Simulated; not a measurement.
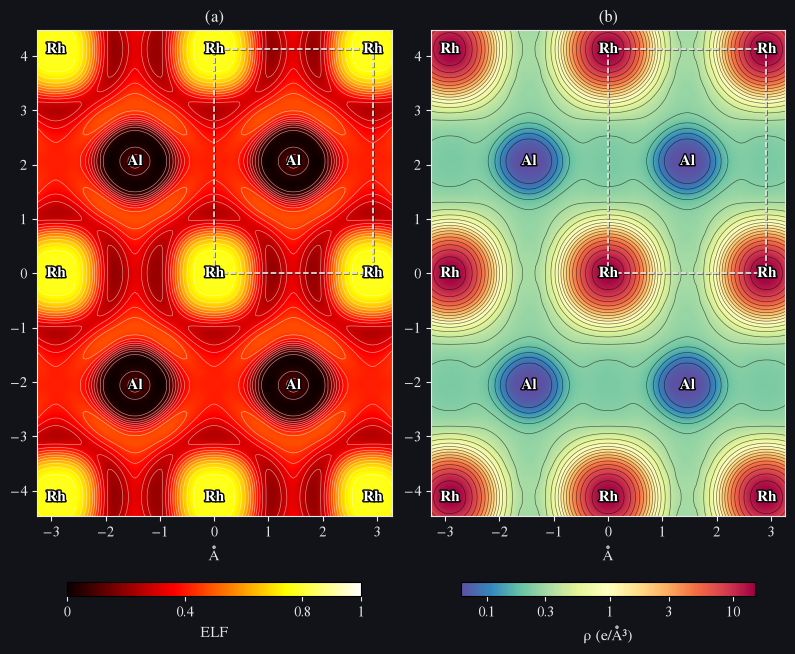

The picture shows: AlRh. (a) electron localisation function; (b) valence charge density (pseudo) on the (11̄0) plane of the conventional cell.

Space group Pm-3m; a structure from a database of computed crystals, not necessarily the ambient phase; computed pressure about 14 GPa in this cell.

Theory: Kohn-Sham DFT of a periodic cell, PBEsol, built-in PAW.

**What do the fields say about this system?**

The plane passes through Rh and Al nuclei.
Al–Rh (2.53 Å): ρ at the midpoint is about 0.39 e/Å³; the ELF is about 0.35 at the midpoint.
Between the atoms the lowest density in this plane is 0.22 e/Å³.
The features right at Rh lie inside the PAW spheres, where the map follows smoothed inner orbitals and isn't to be read closely.

**Does the calculation make it a metal, or give it a gap?**

It is gapless in this calculation (a metal or semimetal).

Timing: the PBEsol single point behind this (2 atoms in its input) took 1.4 s of wall time on 2 threads of AMD EPYC 7R43 (Zen 3), with a peak memory of 0.33 GiB. The host was shared with other jobs. The program was a development build.
